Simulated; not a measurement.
# Which axis? Three views of LiPd

LiPd (space group P6̄m2, No. 187); a = 2.712 Å and c = 4.065 Å. Cell and atoms were relaxed with LDA.

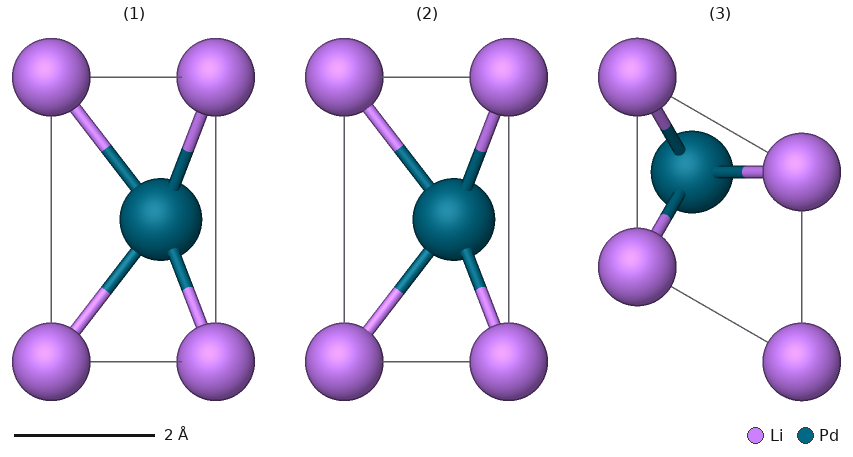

## Exercises

1. Which panel looks down c?

## Answers

1. Panel (3). Down c the outline of a hexagonal cell is a rhombus with angles of 60° and 120°, 2.71 Å on a side. The other two show rectangles of 2.35 by 4.07 Å, since a and b make an angle of 120° and so one of them is seen foreshortened.

Atoms that lie behind one another merge in such a view: the 9 balls drawn show at 5 places down a, 5 places down b and 5 places down c.

Whether LiPd takes this structure at room conditions isn't tested here.

The run (cell relaxation, LDA, LiPd, 2 atoms, k-mesh 16×16×10, cutoff 420 eV) took 22 s on 1 thread of Intel Xeon Platinum 8488C (Sapphire Rapids), shared host.
